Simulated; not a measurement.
## MnCoGe (charge +0.2): single-point calculation

System: MnCoGe (6 atoms in the cell, total charge +0.2).
Method: DFT PBE, scalar-relativistic, plane waves, PAW, spin-polarised.

The structure derives from a Materials Project entry. Figures and captions count atoms from 1; the log counts them from 0 in places.

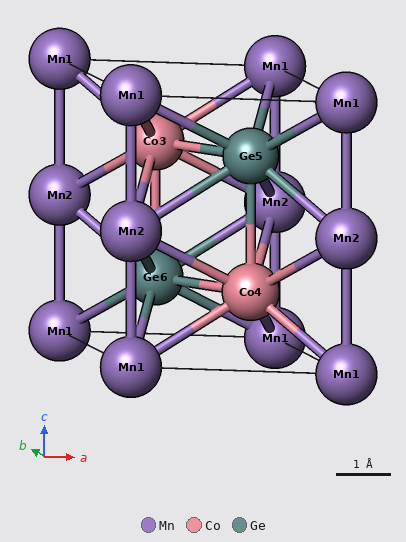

Fig. 1: The structure (ball-and-stick view of the cell of the calculation, seen at an oblique angle; atoms are numbered from 1 in the order of the input). An atom can appear more than once, as a periodic image. Near neighbours in the periodic cell (some may lie outside the picture): Mn has 6 Co at 2.69 Å, 6 Ge at 2.69 Å and 2 Mn at 2.57 Å; Co has 5 Ge at 2.36 to 2.57 Å and 6 Mn at 2.69 Å; Ge has 5 Co at 2.36 to 2.57 Å and 6 Mn at 2.69 Å.

## The input
```yaml
crystal:
  lattice:
    - [4.0911399262, 0.0, 0.0]
    - [-2.0455699631, 3.5430311065, 0.0]
    - [0.0, 0.0, 5.143882]
  atoms:
    - { symbol: Mn, position: [0.0, 0.0, 0.0], spin: 2.7 }
    - { symbol: Mn, position: [0.0, 0.0, 0.5], spin: 2.7 }
    - { symbol: Co, position: [0.33333333, 0.66666667, 0.75], spin: 0.46 }
    - { symbol: Co, position: [0.66666667, 0.33333333, 0.25], spin: 0.46 }
    - { symbol: Ge, position: [0.66666667, 0.33333333, 0.75], spin: -0.07 }
    - { symbol: Ge, position: [0.33333333, 0.66666667, 0.25], spin: -0.07 }
magnetization:
  spin_polarized: true
total_charge: 0.2
basis:
  ecutwfc: 500
  fft_grid_basis: typed
kpoints:
  mp_grid: { grid: [9, 9, 8] }
hamiltonian:
  xc: pbe
  pseudopotentials: { kind: paw }
scf:
  occupations: { method: gaussian, width: 0.05 }
output:
  forces: true
  stress: true
  eigenvalues: true
  bader: true
  write_density: true
  volumetric_format: npy
  populations: true
```

Machine: 2 threads of Arm Neoverse N1, 98 GiB of memory available, shared host.

Launched with:
```bash
dft run input.yaml --threads 2 --pin off --max-ram 4096MiB --backend cpu --events-out ev --progress --plain --runs-dir out
```

## Log
```
Engine: dft, aarch64-unknown-linux-gnu
Pseudopotentials: kind: paw
Pseudopotential: Mn, paw, valence charge 15, recommended cutoff 420 eV (normal), Mn.paw
Pseudopotential: Co, paw, valence charge 17, recommended cutoff 420 eV (normal), Co.paw
Pseudopotential: Ge, paw, valence charge 14, recommended cutoff 420 eV (normal), Ge.paw
Functional definition: PBE
  parameter kappa = 0.804
  parameter beta = 0.06672455060314922
  exchange = pbe_x(kappa = kappa, mu = beta*pi^2/3)
  correlation = pbe_c(beta = beta)
Crystal: 6 atoms, lattice volume = 74.561 Å³
Basis set: ecut = 500 eV, 1885 PW (Γ), exchange–correlation on 60×60×80 points (8 copies of the dense FFT grid, shifted against one another)
Bands: 59, of which v1, the nominal top of the filled ones, is band 46 counted from 1 (45 counted from 0)
Symmetry: 24 space group operations
Space group: P63/mmc (ITA 194), of the structure as read, at distance tolerance 4.2e-5 Å
Magnetic group: BNS 194.263 (UNI 1493), of the structure as read, at distance tolerance 4.2e-5 Å
k-points: 60 of 648
Non-local potential: Mn, projectors of the file, l = 0: 3, l = 1: 2, l = 2: 3, l = 3: 1
Non-local potential: Co, projectors of the file, l = 0: 3, l = 1: 2, l = 2: 3, l = 3: 1
Non-local potential: Ge, projectors of the file, l = 0: 2, l = 1: 2, l = 2: 3, l = 3: 1
PAW form: soft (Blöchl's): semilocal exchange-correlation on the pseudo side does not see the compensation charge
PAW one-centre angular grid: Mn, 590 points (default); XC on 64 Gauss nodes
PAW one-centre angular grid: Co, 590 points (default); XC on 64 Gauss nodes
PAW one-centre angular grid: Ge, 590 points (default); XC on 64 Gauss nodes
Initial density: superposition of atomic densities (chi_scale 0.1, normalization cell)
Starting moments: Σ|m| = 6.46 μB on 6 of 6 sites
Initial wavefunctions: pseudopotential atomic-orbital guess
Functional: x = pbe(κ = 0.804, μ = 0.2195149727645171), c = pbe(β = 0.06672455060314922)
iter 1 solved again at ethr=1.52e-3 eV; its pass at ethr=3.10e-3 eV (dr2=1.40e0 eV) is discarded
SCF iter   1: F=—  HF=-26636.812471 eV  |F-HF|=—  |Δ(HF+E_count)|=         —  Δρ=3.05e-2 (↑3.05e-2 ↓2.74e-2)  dr2=1.40e0  dr2_m=2.46e-1  M=5.485 μB ∫|m|=5.876 μB  β_m=0.30  ethr=1.52e-3  ⟨swp⟩=1.6  Hψ=30237  notcnv=0
Mixer restart at iter 1: flushing history
preconditioner: auto → Kerker (q_TF=auto, 2.825 Å⁻¹)  [metal: Δε(μ)=0.004 eV  Ē_g=13.791 eV  σ=0.050 eV  W_gap=0.04  n_scr=22 (ndim 8)  ℏωp=33.3 eV  f_vac=0.000  D(μ)=4.58/eV (n_scr^D=52)]
spin=Collinear: Kerker preconditioning applied to the charge; magnetization (m = ρ↑ − ρ↓) channel mixes plain (no charge-response kernel on spin).
SCF iter   2: F=—  HF=-26639.583180 eV  |F-HF|=—  |Δ(HF+E_count)|=    2.77e0  Δρ=2.17e-2 (↑2.05e-2 ↓2.17e-2)  dr2=8.44e-1  dr2_m=1.41e-1  M=5.837 μB ∫|m|=6.293 μB  β_m=0.45  ethr=1.52e-3  ⟨swp⟩=2.1  Hψ=8828  notcnv=0
SCF iter   3: F=—  HF=-26642.575388 eV  |F-HF|=—  |Δ(HF+E_count)|=    2.99e0  Δρ=2.16e-2 (↑2.16e-2 ↓1.52e-2)  dr2=6.27e-1  dr2_m=1.22e-1  M=6.051 μB ∫|m|=6.571 μB  β_m=0.41  ethr=9.19e-4  ⟨swp⟩=2.0  Hψ=9220  notcnv=0  defer=527
SCF iter   4: F=—  HF=-26644.010175 eV  |F-HF|=—  |Δ(HF+E_count)|=    1.43e0  Δρ=1.08e-2 (↑1.08e-2 ↓8.53e-3)  dr2=2.37e-1  dr2_m=2.76e-2  M=6.137 μB ∫|m|=6.717 μB  β_m=0.63  ethr=6.83e-4  ⟨swp⟩=2.0  Hψ=10032  notcnv=0  defer=604
SCF iter   5: F=—  HF=-26644.357810 eV  |F-HF|=—  |Δ(HF+E_count)|=   3.48e-1  Δρ=9.42e-3 (↑9.42e-3 ↓9.07e-3)  dr2=1.35e-1  dr2_m=7.72e-4  M=6.274 μB ∫|m|=6.925 μB  β_m=0.54  ethr=2.59e-4  ⟨swp⟩=3.1  Hψ=12588  notcnv=0  defer=596
SCF iter   6: F=—  HF=-26644.402082 eV  |F-HF|=—  |Δ(HF+E_count)|=   4.43e-2  Δρ=5.03e-3 (↑4.77e-3 ↓5.03e-3)  dr2=3.73e-2  dr2_m=2.36e-4  M=6.257 μB ∫|m|=6.902 μB  β_m=0.77  ethr=1.47e-4  ⟨swp⟩=2.0  Hψ=9226  notcnv=0  defer=596
SCF iter   7: F=—  HF=-26644.418460 eV  |F-HF|=—  |Δ(HF+E_count)|=   1.64e-2  Δρ=9.83e-4 (↑6.59e-4 ↓9.83e-4)  dr2=1.41e-3  dr2_m=1.06e-4  M=6.266 μB ∫|m|=6.911 μB  β_m=0.80  ethr=4.06e-5  ⟨swp⟩=2.0  Hψ=13564  notcnv=0  defer=596
SCF iter   8: F=—  HF=-26644.418513 eV  |F-HF|=—  |Δ(HF+E_count)|=   5.33e-5  Δρ=2.44e-4 (↑2.13e-4 ↓2.44e-4)  dr2=1.37e-4  dr2_m=2.37e-6  M=6.266 μB ∫|m|=6.913 μB  β_m=0.88  ethr=1.54e-6  ⟨swp⟩=2.7  Hψ=11634  notcnv=0  defer=596
SCF iter   9: F=—  HF=-26644.418611 eV  |F-HF|=—  |Δ(HF+E_count)|=   9.77e-5  Δρ=1.45e-4 (↑7.93e-5 ↓1.45e-4)  dr2=3.18e-5  dr2_m=2.16e-6  M=6.268 μB ∫|m|=6.916 μB  β_m=0.89  ethr=1.50e-7  ⟨swp⟩=2.0  Hψ=10650  notcnv=0  defer=596
SCF iter  10: F=—  HF=-26644.418604 eV  |F-HF|=—  |Δ(HF+E_count)|=   6.20e-6  Δρ=9.57e-5 (↑9.57e-5 ↓9.18e-5)  dr2=2.21e-5  dr2_m=9.28e-8  M=6.270 μB ∫|m|=6.918 μB  β_m=0.91  ethr=3.46e-8  ⟨swp⟩=2.0  Hψ=10634  notcnv=0  defer=596
SCF iter  11: F=—  HF=-26644.418605 eV  |F-HF|=—  |Δ(HF+E_count)|=   8.77e-7  Δρ=1.04e-4 (↑8.79e-5 ↓1.04e-4)  dr2=1.46e-5  dr2_m=1.96e-6  M=6.272 μB ∫|m|=6.920 μB  β_m=0.96  ethr=2.41e-8  ⟨swp⟩=2.1  Hψ=9984  notcnv=0  defer=596
SCF iter  12: F=—  HF=-26644.418608 eV  |F-HF|=—  |Δ(HF+E_count)|=   2.73e-6  Δρ=1.14e-4 (↑1.14e-4 ↓5.05e-5)  dr2=9.70e-6  dr2_m=2.00e-6  M=6.271 μB ∫|m|=6.919 μB  β_m=0.71  ethr=1.59e-8  ⟨swp⟩=2.0  Hψ=11383  notcnv=0  defer=596
SCF iter  13: F=—  HF=-26644.418606 eV  |F-HF|=—  |Δ(HF+E_count)|=   2.29e-6  Δρ=1.36e-5 (↑1.36e-5 ↓1.14e-5)  dr2=1.55e-7  dr2_m=6.97e-8  M=6.272 μB ∫|m|=6.920 μB  β_m=0.86  ethr=1.06e-8  ⟨swp⟩=2.0  Hψ=8815  notcnv=0  defer=596
SCF iter  14: F=—  HF=-26644.418606 eV  |F-HF|=—  |Δ(HF+E_count)|=   1.84e-8  Δρ=6.74e-6 (↑6.74e-6 ↓2.59e-6)  dr2=4.92e-8  dr2_m=4.93e-9  M=6.272 μB ∫|m|=6.920 μB  β_m=0.85  ethr=1.69e-10  ⟨swp⟩=2.2  Hψ=11420  notcnv=0  defer=596
SCF iter  15: F=-26644.418606 eV  HF=-26644.418606 eV  |F-HF|=8.18e-9  |Δ(HF+E_count)|=   3.22e-9  Δρ=2.02e-6 (↑1.61e-6 ↓2.02e-6)  dr2=8.13e-9  dr2_m=1.72e-10  M=6.272 μB ∫|m|=6.920 μB  ethr=5.36e-11  ⟨swp⟩=7.3  Hψ=26402  notcnv=0
SCF 1 converged in 15 iterations: F = -26644.418606 eV  dr2 = 8.13e-9
  greatest PAW one-centre occupation: 1.001 electrons in one spin orbital (limit 2), on the Mn atom at site 1 (counted from 0), in its partial waves of l = 1
```

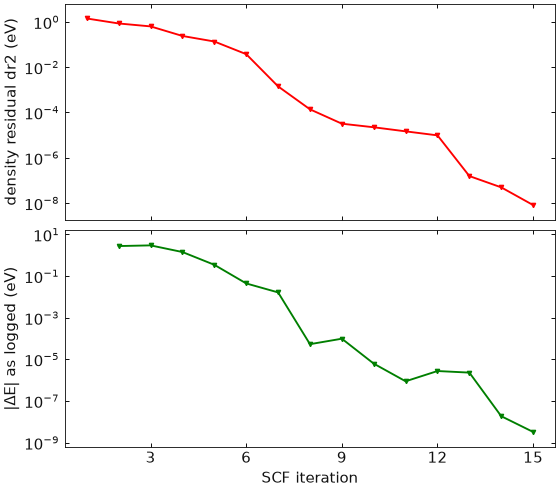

Fig. 2: Convergence of the self-consistent field: density residual dr2 and size of the energy change against the SCF iteration. The residual falls at every step.

```
WARN: an SCF from ferrimagnetic starting moments (-2.76, 2.76, 0.46, 0.46, -0.07, -0.07 Bohr magnetons, atom by atom) was not made, by what the run has read of turns of its moments that order reads lower: the deck asks for what bars it, or types moments that do (magnetization.spin_polarized, in the input reference, names some of the keys), or the run goes by scf.lower_state_search: light, the default, which as a rule tries one only behind a close that has lost an order of both signs, or on which an open d or half-filled 4f shell of a PAW file has lost a moment that was set nearer to Hund's than to what is left; or, under a Hubbard U, one that names an f shell that the input leaves bare beside given moments, or a larger moment for a shell of low spin that is given one. standard, with a start from the atoms, tries one behind each close (in a relaxation, ahead of its steps or at their end). To set out from that order, type those moments (crystal.atoms[].spin; where shells were raised to Hund's moment, beside crystal.symmetry.detect: false) under scf.lower_state_search: light. The bands of the close that named these starting moments, or of the one ahead of a search that led to it (under cold or Methfessel-Paxton smearing those of the Gaussian ahead of it) read a cost of -54.37 meV for the turn to them, carried on from a small turn (-54.37 by the pairs of d shells alone)
SCF converged after 15 iterations
Magnetization: 6.2721 μB (49.0361 up, 42.7639 down)
Absolute magnetization: 6.9224 μB (∫|ρ↑−ρ↓|, with the PAW one-centre terms)
Spin contamination: 0.2867 ħ² per cell (⟨S²⟩ above its minimum at these occupations)
Per-site moments (μB) at R_I (Å): [(2.6979676946291598, 1.0609256624999999), (2.6979676946291606, 1.0609256624999999), (0.47860601109538686, 0.9743335542910742), (0.47860601109538703, 0.9743335542910742), (-0.06618121595970765, 0.9743335542910742), (-0.066181215959708, 0.9743335542910742)]
Free energy (F): -26644.418606 eV
Harris-Foulkes:  -26644.418606 eV  (|F-HF|=8.18e-9)
Internal energy: -26644.411630 eV  (E = F + TS)
E sigma→0 (E₀):  -26644.415118 eV
Entropy (-TS):   -0.006976 eV (-1.163 meV/atom)
Fermi energy:    17.199346 eV
--- Per-component energies (eV) ---
  E_band       = -995.327368
  E_kinetic    = 1746.123384
  E_local      = -13210.944006  (includes V_loc(G=0)·N_el)
  E_nonlocal   = 2242.444442
  E_hartree    = 5640.352990
  E_xc         = -696.773034
  E_vxc        = -831.395528  (∫ρ·V_xc dr)
  E_paw        = -9682.414237  (= ΣΔE_a)
  E_vpaw       = -2222.253860  (= ΣTr[D̂ρ^β])
  E_aug_tail   = 0.000093  (compensation charges beyond the density's cutoff)
  E_ewald      = -12683.201262
  E_smearing   = -0.006976  (= −TS)
  E_closure    = 0.000000  (closes the sum)
  E_deformation_potential = 5.193172  (in the stress; not in F)
  Σ components = -26644.418606   (vs F -26644.418606, Δ=0.00e0)
--- Forces (eV/Å), atoms counted from 1 ---
  atom   1  Mn     0.00000000    -0.00000000     0.00000000
  atom   2  Mn     0.00000000     0.00000000     0.00000000
  atom   3  Co     0.00000000     0.00000000     0.00000000
  atom   4  Co     0.00000000    -0.00000000     0.00000000
  atom   5  Ge    -0.00000000    -0.00000000     0.00000000
  atom   6  Ge     0.00000000     0.00000000     0.00000000
  max |Σ_I F_I| component: 4.21e-30 eV/Å
--- Stress (GPa, compression-positive) ---
        0.777432      -0.000000       0.000000
       -0.000000       0.777432       0.000000
        0.000000       0.000000       0.370942
  P = ⅓ Tr σ = 0.6419 GPa (6.419 kbar)
--- Band table (eV; the first three rows and the last of 120) ---
  k-point 0 ↑: bands = ["-77.7241", "-77.7237", "-63.2757", "-63.2440", "-41.0497", "-41.0497", "-41.0482", "-41.0482", "-41.0032", "-40.9982", "-32.1135", "-32.1135", "-32.0851", "-32.0851", "-31.9734", "-31.7010", "-7.2498", "-7.2433", "-7.2259", "-7.2259", "-7.1990", "-7.1990", "-7.1829", "-7.1829", "-7.1814", "-7.1814", "5.0111", "8.7461", "11.4277", "12.3639", "12.3639", "13.6648", "13.9958", "13.9958", "14.0017", "14.0017", "14.1444", "14.1444", "15.8817", "15.9264", "15.9264", "16.0324", "16.0324", "16.2481", "16.2481", "16.5999", "17.0791", "17.0791", "18.0387", "19.4462", "20.2803", "20.3859", "20.3859", "20.3898", "20.3898", "21.7787", "21.7787", "21.9287", "26.0434"]
  k-point 1 ↑: bands = ["-77.7241", "-77.7237", "-63.2745", "-63.2452", "-41.0496", "-41.0496", "-41.0482", "-41.0482", "-41.0030", "-40.9984", "-32.1124", "-32.1124", "-32.0861", "-32.0861", "-31.9631", "-31.7115", "-7.2491", "-7.2431", "-7.2251", "-7.2251", "-7.2006", "-7.2006", "-7.1823", "-7.1823", "-7.1812", "-7.1812", "5.0985", "8.4390", "11.6916", "12.3961", "12.3961", "13.7108", "13.7174", "13.7174", "14.1619", "14.1619", "14.2211", "14.2211", "15.8103", "15.9571", "15.9571", "16.0364", "16.0364", "16.2553", "16.2553", "16.6113", "17.0371", "17.0371", "18.0749", "19.5461", "19.9119", "20.4139", "20.4139", "20.4774", "20.4774", "21.7152", "21.7152", "22.3671", "25.2620"]
  k-point 2 ↑: bands = ["-77.7240", "-77.7238", "-63.2711", "-63.2487", "-41.0495", "-41.0495", "-41.0484", "-41.0484", "-41.0025", "-40.9990", "-32.1093", "-32.1093", "-32.0892", "-32.0892", "-31.9339", "-31.7413", "-7.2474", "-7.2428", "-7.2227", "-7.2227", "-7.2045", "-7.2045", "-7.1811", "-7.1811", "-7.1807", "-7.1807", "5.3579", "7.7713", "12.2495", "12.4920", "12.4920", "13.4145", "13.4145", "13.7961", "14.2116", "14.2116", "14.3534", "14.3534", "15.6468", "16.0296", "16.0296", "16.0504", "16.0504", "16.2889", "16.2889", "16.4970", "16.9196", "16.9196", "18.2524", "19.3642", "19.9318", "20.4860", "20.4860", "20.7073", "20.7073", "21.6065", "21.6065", "23.0532", "24.1666"]
  k-point 59 ↓: bands = ["-77.1318", "-77.1318", "-60.2787", "-60.2787", "-40.4751", "-40.4751", "-40.4747", "-40.4747", "-40.4196", "-40.4196", "-29.1486", "-29.1486", "-29.0648", "-29.0648", "-29.0642", "-29.0642", "-7.2598", "-7.2598", "-7.2312", "-7.2312", "-7.2275", "-7.2275", "-7.2016", "-7.2016", "-7.2005", "-7.2005", "8.0139", "8.0139", "11.3584", "11.3584", "12.5148", "12.5148", "14.5157", "14.5157", "15.4844", "15.4844", "15.8035", "15.8035", "16.1102", "16.1102", "16.3008", "16.3008", "17.7562", "17.7562", "17.9232", "17.9232", "17.9849", "17.9849", "18.7341", "18.7341", "19.1843", "19.1843", "23.3712", "23.3712", "23.8310", "23.8310", "25.8700", "25.8700", "26.6550"]
--- Löwdin populations: 6 sites ---
  site symbol       q [e]    m [muB]
     0     Mn     14.4267     2.8695
     1     Mn     14.4267     2.8695
     2     Co     16.6082     0.4711
     3     Co     16.6082     0.4711
     4     Ge     14.5576    -0.1926
     5     Ge     14.5576    -0.1926
  spilling = 0.006699 (of n_electrons = 91.800000)
--- Bader charges: 6 sites ---
  site symbol  charge [e]  shift [e]    m [muB]
     0     Mn      0.4983     0.0002     2.7894
     1     Mn      0.4983     0.0002     2.7894
     2     Co     -0.2700     0.0023     0.4510
     3     Co     -0.2700     0.0023     0.4510
     4     Ge     -0.1283     0.0025    -0.1044
     5     Ge     -0.1283     0.0025    -0.1044
  estimated error of the sums over rays = 5.7e-4 e
```

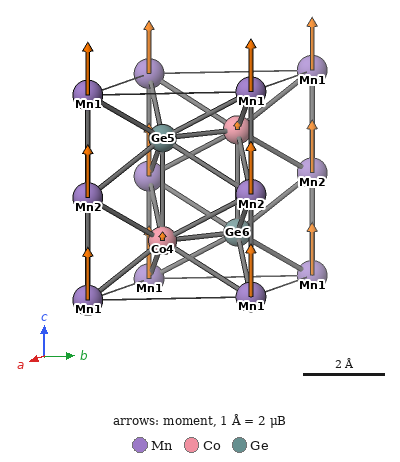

Fig. 3: Magnetic moments of the sites as orange arrows (ball-and-stick view of the cell of the calculation, seen slightly off an axis; atoms are numbered from 1 in the order of the input); small moments hardly show. The run is collinear, so the axis drawn is arbitrary. Site moments: Mn1, Mn2 (2.70 μB); Co3, Co4 (0.48 μB); Ge5, Ge6 (−0.07 μB). They are counted near the atoms and needn't add up to the moment of the cell.

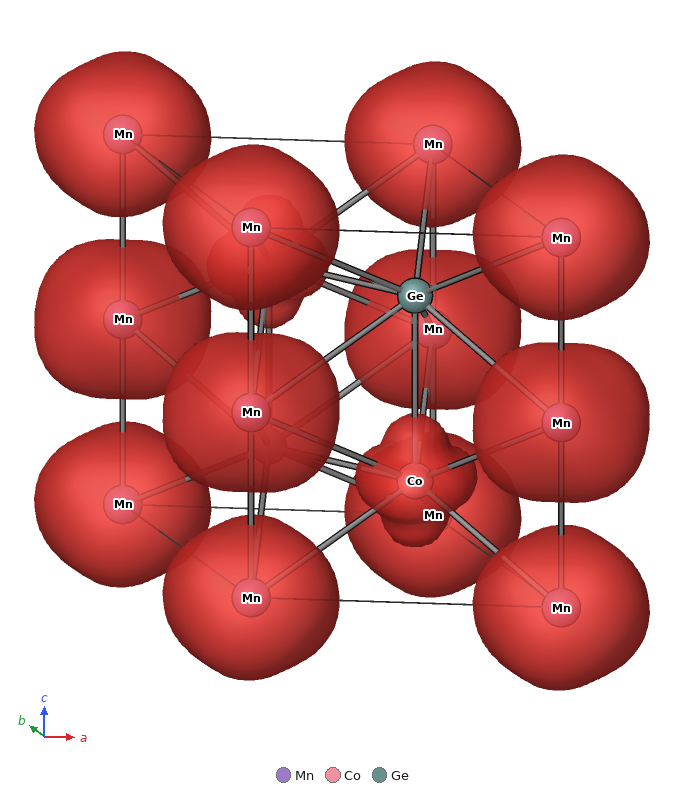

Fig. 4: Isosurface of the spin density at +0.05 e/Å³ (red), seen at an oblique angle. Sticks mark near contacts. The outline is the cell set on symmetry axes. The cell of the calculation (6 atoms) carries 6.3 μB net. The fields are those of the smooth PAW valence density.

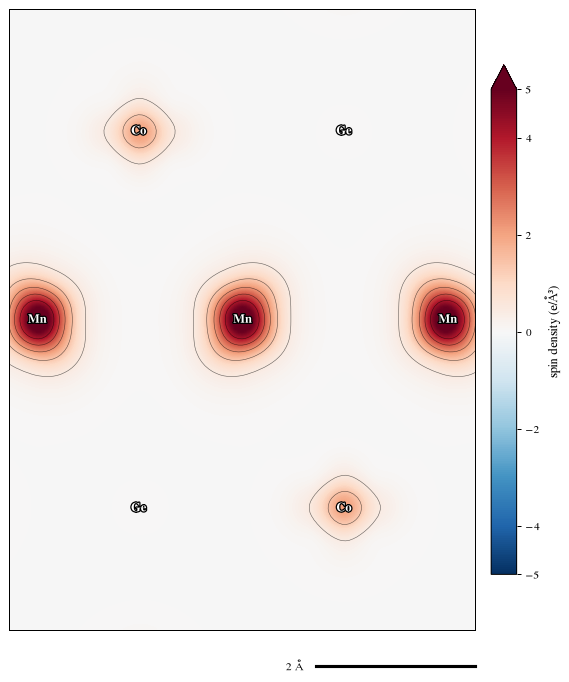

Fig. 5: Spin density (up minus down) on the (110) plane of the conventional cell. The cell of the calculation (6 atoms) carries 6.3 μB net.

## Summary

| quantity | value |
| --- | --- |
| outcome | converged |
| space group (tolerance 0.01 Å) | P6₃/mmc (194) |
| electrons treated | 91.800 |
| free energy | −26644.4186 eV |
| Fermi energy | 17.199 eV |
| gap on the k-point mesh | none (metallic) |
| net moment of the cell | 6.27 μB |
| integrated absolute moment | 6.92 μB |
| pressure | 0.64 GPa |
| largest force (length of the vector) | under 0.001 eV/Å |
| wall time | 2.1 min (CPU time 4.1 min) |
| peak memory | 0.79 GiB |

The electronic state found may not be the lowest one. Warnings of the run: another magnetic order may lie lower. The cell is charged and computed with a neutralising background, so its energy and pressure depend on the cell and aren't those of a real crystal.
